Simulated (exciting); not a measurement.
# Electron–core-hole interaction in the O K spectrum of LiLuO2

Wanted: the near-edge spectrum and the bound core excitons at the O K edge of LiLuO2.

Program: exciting sodium. Level of theory: X-ray absorption, core-level Bethe-Salpeter equation, exchange and statically screened direct term, Tamm-Dancoff, all-electron LAPW+lo LDA. Results are calculated unless marked as measured.

### 1. The starting structure

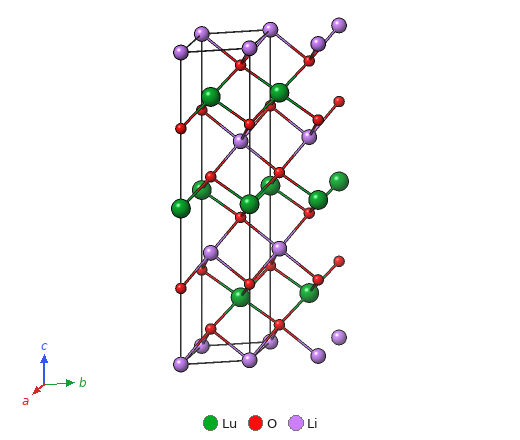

Start, viewed slightly off an axis; lutetium green, oxygen red, lithium purple. 1×2×1 cells are drawn. This picture shows the conventional cell, with its axes. Bonds to atoms that aren't drawn are left out. Some periodic images of atoms are drawn too.

As a file:

```
Lu O Li
1.0
     1.63692    0.94507    5.03253
    -1.63692    0.94507    5.03253
     0.00000   -1.89015    5.03253
Lu O Li
1 2 1
Direct
  0.50000 0.50000 0.50000
  0.75611 0.75611 0.75611
  0.24389 0.24389 0.24389
  0.00000 0.00000 0.00000
```

Differences between curves are given as r.m.s. difference over r.m.s. height.

### 2. Ground state

The species files are the program's own, with muffin-tin radii set in the input.

input.xml

```
<input>
  <title>LiLuO2</title>
  <structure speciespath="." autormt="false" epslat="1.0e-5">
    <crystal>
      <basevect>3.0933263910 1.7859328245 9.5100967498</basevect>
      <basevect>-3.0933263910 1.7859328245 9.5100967498</basevect>
      <basevect>0.0000000000 -3.5718656490 9.5100967498</basevect>
    </crystal>
    <species speciesfile="Lu.xml" rmt="2.240">
      <atom coord="0.5000000000 0.5000000000 0.5000000000"/>
    </species>
    <species speciesfile="O.xml" rmt="1.831">
      <atom coord="0.7561130000 0.7561130000 0.7561130000"/>
      <atom coord="0.2438870000 0.2438870000 0.2438870000"/>
    </species>
    <species speciesfile="Li.xml" rmt="2.300">
      <atom coord="0.0000000000 0.0000000000 0.0000000000"/>
    </species>
  </structure>
  <groundstate do="fromscratch" xctype="LDA_PW" ngridk="4 4 4" rgkmax="7" gmaxvr="14" nempty="8" swidth="0.001" maxscl="100" epsengy="1e-5"/>
</input>
```

Command:

```bash
$ OMP_NUM_THREADS=1 mpirun -n 4 exciting
```

Numbers of over 12 decimals in the logs are rounded to 6 here.

Log:

```text
EXCITING SODIUM started
********************************************************************************
* Ground-state run starting from atomic densities                              *
********************************************************************************
+ Starting initialization                                                      +
[... lattice and species ...]
 Spin treatment                             :    spin-unpolarised
 Number of Bravais lattice symmetries       :      12
[...]
+ Self-consistent loop stopped                                                 +
 STATE.OUT is written
********************************************************************************
* Groundstate module stopped                                                   *
********************************************************************************
 Total time spent (seconds)                 :        28.12
- CAUTION! Warnings have been written in file WARNING.OUT !                    -
| EXCITING SODIUM stopped                                                      =
[key lines of the parts left out:]
Total energy                               :    -14729.63967407
Fermi energy                               :         0.22840081
```

Wall time 30 s (4 MPI ranks of Arm Neoverse V1, shared host).

The warnings file holds hints only, no warning.

The mesh shows a gap of 4.15 eV. Core levels (Dirac, from the valence top):

```csv
atom,level,energy (eV)
Lu,3s1/2,-2424.9
Lu,3p1/2,-2209.5
Lu,3p3/2,-1971.5
Lu,3d3/2,-1604.9
Lu,3d5/2,-1552.9
Lu,4s1/2,-475.7
Lu,4p1/2,-388.1
Lu,4p3/2,-333.7
Lu,4d3/2,-189.4
Lu,4d5/2,-179.4
O,1s1/2,-499.9
```

### 3. A richer basis for the empty states

Each species file gets more local orbitals, built from u and its energy derivative at 0.15 Ha and u at 0.9 Ha.

input.xml is that of step 2.

SPECIES.xml, added lines

```
<lo l="L">  <!-- L = 0, 1, 2, and 3 from Cs on -->
  <wf matchingOrder="0" trialEnergy="0.1500" searchE="false"/>
  <wf matchingOrder="1" trialEnergy="0.1500" searchE="false"/>
  <wf matchingOrder="0" trialEnergy="0.9000" searchE="false"/>
</lo>
```

Command:

```bash
$ OMP_NUM_THREADS=1 mpirun -n 4 exciting
```

Log:

```text
EXCITING SODIUM started
********************************************************************************
* Ground-state run starting from atomic densities                              *
********************************************************************************
+ Starting initialization                                                      +
[... lattice and species ...]
 Spin treatment                             :    spin-unpolarised
 Number of Bravais lattice symmetries       :      12
[...]
+ Self-consistent loop stopped                                                 +
 STATE.OUT is written
********************************************************************************
* Groundstate module stopped                                                   *
********************************************************************************
 Total time spent (seconds)                 :        33.20
- CAUTION! Warnings have been written in file WARNING.OUT !                    -
| EXCITING SODIUM stopped                                                      =
[key lines of the parts left out:]
Total energy                               :    -14729.64149897
Fermi energy                               :         0.22888598
```

The job ended after 34 s (4 MPI ranks).

Against the first ground state the total energy moves by -12 meV an atom and the gap by -0.01 eV.

### 4. Screening, kernels and BSE for O atom 2

The absorber has 3 Lu at 2.22 Å and 3 Li at 2.32 Å (distorted octahedral, site symmetry 3m).

Changes to input.xml since step 3:

```diff
@@ -19,3 +19,20 @@
   </structure>
-  <groundstate do="fromscratch" xctype="LDA_PW" ngridk="4 4 4" rgkmax="7" gmaxvr="14" nempty="8" swidth="0.001" maxscl="100" epsengy="1e-5"/>
+  <groundstate do="skip" xctype="LDA_PW" ngridk="4 4 4" rgkmax="7" gmaxvr="14" nempty="8" swidth="0.001" maxscl="100" epsengy="1e-5"/>
+  <xs xstype="BSE" ngridk="4 4 4" ngridq="4 4 4" vkloff="0.097 0.273 0.493" rgkmax="7" nempty="28" gqmax="3" lmaxapwwf="5" lmaxemat="2" broad="0.01654" tevout="true">
+    <energywindow intv="18.082 19.699" points="439"/>
+    <screening screentype="full" nempty="46"/>
+    <BSE xas="true" xasspecies="2" xasatom="1" xasedge="K" bsetype="singlet" nstlxas="1 24"/>
+    <qpointset>
+      <qpoint>0 0 0</qpoint>
+    </qpointset>
+    <plan>
+      <doonly task="xsgeneigvec"/>
+      <doonly task="writepmatxs"/>
+      <doonly task="scrgeneigvec"/>
+      <doonly task="scrwritepmat"/>
+      <doonly task="screen"/>
+      <doonly task="scrcoulint"/>
+      <doonly task="exccoulint"/>
+    </plan>
+  </xs>
 </input>
```

input.xml for the last start (plan only)

```
  <plan>
    <doonly task="bse"/>
  </plan>
```

Command:

```bash
$ OMP_NUM_THREADS=1 mpirun -n 4 exciting
$ OMP_NUM_THREADS=4 exciting
```

Log:

```text
| EXCITING SODIUM started for task xsgeneigvec ( 301)                          =
One-shot GS runs for BSE calculations
One-shot GS runs for k+qmt/2 grids
Info(xsgeneigvec): Generating eigenvectors for Q-point      1
Info(xsgeneigvec): Generation of eigenvectors finished
| EXCITING SODIUM started for task writepmatxs ( 320)                          =
Info(writepmatxs): Momentum matrix elements finished
| EXCITING SODIUM started for task scrgeneigvec ( 401)                         =
One-shot GS runs for BSE calculations
One-shot GS runs for k+qmt/2 grids
[...]
Info(setup_bse_block): Setting up RR part of hamiltonian
Info(setup_bse_block): Singlet spin state
Info(bse): Diagonalizing RR Hamiltonian (TDA)
Info(bse): Invoking Lapack routine ZHEEVR
      3072 eigen solutions found in the interval:
         i1=       1 i2=    3072
Info(bse): Writing excition energies and oscillator strengths to text file.
Info(makespectrum_dist): Making spectrum using formula for coupling with time reversed AR basis.
Info(makespectrum_dist): Using formalism for vanishing momentum transfer.
Info(writederived): Writing quantities derived from the macroscopic dielectric function.
Info(bselauncher): Spectrum finished for iqmt=  1
Info(bselauncher): All done for BSE type singlet
```

Run time: 13 min. Hardware: 4 MPI ranks.

Wall time by task: xsgeneigvec 9.7 s, writepmatxs 6.7 s, scrgeneigvec 5.3 s, scrwritepmat 3.8 s, screen 4 min, scrcoulint 5.4 min, exccoulint 3.2 min, bse 15 s.

The O K spectrum of O atom 2 (energy from the Kohn–Sham onset, core level to the lowest empty state found on the meshes used, 504.02 eV; the ground-state mesh sets it, and the shifted mesh has its lowest transition 0.15 eV above it; Im ε scaled to the maximum of the singlet run; cut below the end of the band set):

```csv
E (eV),isotropic,ε ⊥ c,ε ∥ c
-5.0,0.03,0.03,0.03
-4.0,0.04,0.04,0.05
-3.0,0.07,0.07,0.09
-2.0,0.20,0.15,0.28
-1.0,0.89,0.72,1.25
0.0,0.97,1.13,0.64
1.0,0.79,0.80,0.77
2.0,0.49,0.49,0.50
3.0,0.40,0.40,0.42
4.0,0.60,0.67,0.46
5.0,0.76,0.80,0.67
6.0,0.57,0.56,0.59
7.0,0.43,0.41,0.46
8.0,0.35,0.33,0.39
9.0,0.19,0.18,0.20
10.0,0.14,0.11,0.20
11.0,0.11,0.10,0.15
12.0,0.09,0.09,0.09
13.0,0.12,0.13,0.09
14.0,0.12,0.14,0.08
15.0,0.11,0.12,0.10
16.0,0.12,0.11,0.13
17.0,0.14,0.16,0.09
18.0,0.16,0.18,0.10
19.0,0.17,0.18,0.15
20.0,0.22,0.22,0.23
21.0,0.23,0.24,0.23
22.0,0.18,0.18,0.18
23.0,0.20,0.19,0.22
```

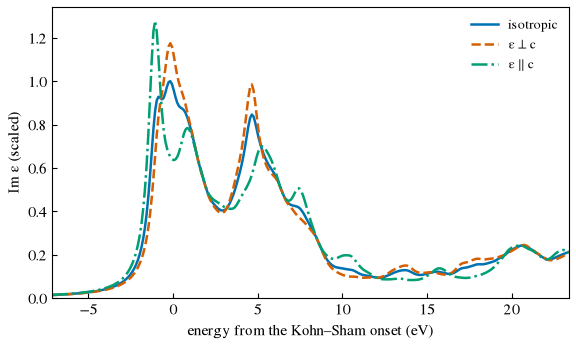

The O K edge of O atom 2.

Maxima (height): -0.9 eV (0.93), -0.2 eV (1.00), 4.6 eV (0.85) and 20.7 eV (0.24).

The Hamiltonian has 3072 rows. The lowest groups of eigenvalues and the brightest ones, on the scale above (the program counts from the shifted mesh's onset, 0.15 eV higher). Core spinors bring spin-forbidden partners, so dark means forbidden by spin or by symmetry, and the shifted mesh splits states that symmetry would keep together:

```csv
energy (eV),states within 10 meV,relative strength
-1.119,1,dark
-1.088,1,1.00
-0.909,1,dark
-0.898,1,0.41
-0.829,1,dark
-0.817,1,0.42
-0.345,2,0.25
-0.300,2,0.34
-0.125,1,0.45
4.642,2,0.29
```

### 5. Independent particles

Changes to input.xml since step 4:

```diff
@@ -23,3 +23,3 @@
     <screening screentype="full" nempty="46"/>
-    <BSE xas="true" xasspecies="2" xasatom="1" xasedge="K" bsetype="singlet" nstlxas="1 24"/>
+    <BSE xas="true" xasspecies="2" xasatom="1" xasedge="K" bsetype="IP" nstlxas="1 24"/>
     <qpointset>
@@ -28,9 +28,3 @@
     <plan>
-      <doonly task="xsgeneigvec"/>
-      <doonly task="writepmatxs"/>
-      <doonly task="scrgeneigvec"/>
-      <doonly task="scrwritepmat"/>
-      <doonly task="screen"/>
-      <doonly task="scrcoulint"/>
-      <doonly task="exccoulint"/>
+      <doonly task="bse"/>
     </plan>
```

Command:

```bash
$ OMP_NUM_THREADS=4 exciting
```

Log:

```text
| EXCITING SODIUM started for task bse ( 445)                                  =
Info(bselauncher): Init time:    1.353785
Info(bselauncher): Setting up and diagonalizing BSE Hamiltonian.
Info(bselauncher): Using momentum transfer vectors from list :   1 to  1
Info(bselauncher): Distributing qmt-points over   1 processes.
Info(bselauncher): BSE type: IP
Info(bselauncher): Momentum transfer list index: iqmt=  1
Info(bselauncher): Momentum transfer: vqmtl=   0.000   0.000   0.000
Info(bse): Inspecting occupations...
Info(setranges_modxs): Number of non-reduced k-points:       64
[...]
highest unoccupied state:  44
  Opening gap with a scissor of:      0.000/H      0.000/eV
Info(select_transitions): Number of participating transitions:    3072
Info(bse): Selecting transitions...
Info(bse):bsegap (eV):   504.174862
Info(bse): IP requested, nothing much to do
Info(bse): Writing excition energies and oscillator strengths to text file.
Info(makespectrum_dist): Making spectrum using formula for coupling with time reversed AR basis.
Info(makespectrum_dist): Using formalism for vanishing momentum transfer.
Info(writederived): Writing quantities derived from the macroscopic dielectric function.
Info(bselauncher): Spectrum finished for iqmt=  1
Info(bselauncher): All done for BSE type IP
```

Wall time 3 s (4 threads).

Maxima (height): 2.9 eV (0.66), 7.4 eV (0.79), 8.7 eV (0.80), 14.8 eV (0.18) and 22.0 eV (0.31). Against the singlet run the r.m.s. difference is 75 %. Moving the earlier curve by +2.8 eV leaves 34 %. The highest maximum lies at 8.7 eV (0.80), against -0.2 eV (1.00).

### 6. Exchange alone

Changes to input.xml since step 5:

```diff
@@ -23,3 +23,3 @@
     <screening screentype="full" nempty="46"/>
-    <BSE xas="true" xasspecies="2" xasatom="1" xasedge="K" bsetype="IP" nstlxas="1 24"/>
+    <BSE xas="true" xasspecies="2" xasatom="1" xasedge="K" bsetype="RPA" nstlxas="1 24"/>
     <qpointset>
```

Command:

```bash
$ OMP_NUM_THREADS=4 exciting
```

Log:

```text
| EXCITING SODIUM started for task bse ( 445)                                  =
Info(bselauncher): Init time:    1.352432
Info(bselauncher): Setting up and diagonalizing BSE Hamiltonian.
Info(bselauncher): Using momentum transfer vectors from list :   1 to  1
Info(bselauncher): Distributing qmt-points over   1 processes.
Info(bselauncher): BSE type: RPA
Info(bselauncher): Momentum transfer list index: iqmt=  1
Info(bselauncher): Momentum transfer: vqmtl=   0.000   0.000   0.000
Info(bse): Inspecting occupations...
Info(setranges_modxs): Number of non-reduced k-points:       64
[...]
Info(setup_bse_block): Setting up RR part of hamiltonian
Info(setup_bse_block): Using RPA approximation
Info(bse): Diagonalizing RR Hamiltonian (TDA)
Info(bse): Invoking Lapack routine ZHEEVR
      3072 eigen solutions found in the interval:
         i1=       1 i2=    3072
Info(bse): Writing excition energies and oscillator strengths to text file.
Info(makespectrum_dist): Making spectrum using formula for coupling with time reversed AR basis.
Info(makespectrum_dist): Using formalism for vanishing momentum transfer.
Info(writederived): Writing quantities derived from the macroscopic dielectric function.
Info(bselauncher): Spectrum finished for iqmt=  1
Info(bselauncher): All done for BSE type RPA
```

Wall time 16 s (4 threads).

Maxima (height): 2.9 eV (0.64), 7.4 eV (0.78), 8.7 eV (0.81), 14.8 eV (0.18) and 22.0 eV (0.31). Against the independent-particle run the r.m.s. difference is 3 %.

### 7. Another input

In this try the input is made faulty on purpose, to show what that does.

Changes to input.xml since step 6:

```diff
@@ -22,4 +22,4 @@
     <energywindow intv="18.082 19.699" points="439"/>
-    <screening screentype="full" nempty="46"/>
-    <BSE xas="true" xasspecies="2" xasatom="1" xasedge="K" bsetype="RPA" nstlxas="1 24"/>
+    <screening screentype="full" nempty="8"/>
+    <BSE xas="true" xasspecies="2" xasatom="1" xasedge="K" bsetype="singlet" nstlxas="1 24"/>
     <qpointset>
@@ -28,3 +28,6 @@
     <plan>
-      <doonly task="bse"/>
+      <doonly task="scrgeneigvec"/>
+      <doonly task="scrwritepmat"/>
+      <doonly task="screen"/>
+      <doonly task="scrcoulint"/>
     </plan>
```

input.xml for the last start (plan only)

```
  <plan>
    <doonly task="bse"/>
  </plan>
```

Command:

```bash
$ OMP_NUM_THREADS=1 mpirun -n 4 exciting
$ OMP_NUM_THREADS=4 exciting
```

Log:

```text
| EXCITING SODIUM started for task scrgeneigvec ( 401)                         =
One-shot GS runs for BSE calculations
One-shot GS runs for k+qmt/2 grids
Info(xsgeneigvec): Generating eigenvectors for Q-point      1
Using screening GS parameters.
Info(xsgeneigvec): Generation of eigenvectors finished
| EXCITING SODIUM started for task scrwritepmat ( 420)                         =
Info(writepmatxs): Momentum matrix elements finished
Info(scrwritepmat): Momentum matrix elements for screening finished
| EXCITING SODIUM started for task screen ( 430)                               =
[...]
Info(setup_bse_block): Setting up RR part of hamiltonian
Info(setup_bse_block): Singlet spin state
Info(bse): Diagonalizing RR Hamiltonian (TDA)
Info(bse): Invoking Lapack routine ZHEEVR
      3072 eigen solutions found in the interval:
         i1=       1 i2=    3072
Info(bse): Writing excition energies and oscillator strengths to text file.
Info(makespectrum_dist): Making spectrum using formula for coupling with time reversed AR basis.
Info(makespectrum_dist): Using formalism for vanishing momentum transfer.
Info(writederived): Writing quantities derived from the macroscopic dielectric function.
Info(bselauncher): Spectrum finished for iqmt=  1
Info(bselauncher): All done for BSE type singlet
```

Elapsed: 7 min, on 4 MPI ranks.

Wall time by task: scrgeneigvec 9.5 s, scrwritepmat 3.4 s, screen 69 s, scrcoulint 5.4 min, bse 16 s.

The input has a fault: far too few empty states in the screening. Against the singlet run the r.m.s. difference is 15 %. The highest maximum lies at -1.0 eV (1.13), against -0.2 eV (1.00). The first bright state moves from -1.09 to -1.25 eV. Too few states underscreen, so the attraction is too strong.

```csv
E (eV),first run,this run
-5.0,0.03,0.03
-4.0,0.04,0.05
-3.0,0.07,0.09
-2.0,0.20,0.28
-1.0,0.89,1.13
0.0,0.97,0.97
1.0,0.79,0.73
2.0,0.49,0.46
3.0,0.40,0.41
4.0,0.60,0.65
5.0,0.76,0.66
6.0,0.57,0.50
7.0,0.43,0.39
8.0,0.35,0.30
9.0,0.19,0.16
10.0,0.14,0.13
11.0,0.11,0.10
12.0,0.09,0.09
13.0,0.12,0.11
14.0,0.12,0.12
15.0,0.11,0.11
16.0,0.12,0.11
17.0,0.14,0.13
18.0,0.16,0.15
19.0,0.17,0.17
20.0,0.22,0.22
21.0,0.23,0.22
22.0,0.18,0.17
23.0,0.20,0.20
```

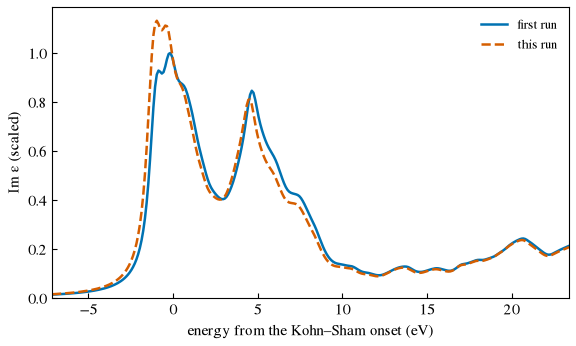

This run beside the first singlet run.

[end of part 1 of 2]

[Banner, clock and machine lines of the logs are left out without a mark of their own.]

[Logs are printed without paths, hosts, clocks, repeated set-up lines and the standing remarks that a program may print on its own settings, such as how far it seeks lower states.]

[Hosts, paths, dates, database ids (printed as entryN), source tags and the programs' standing remarks are cut or masked in the printed files.]
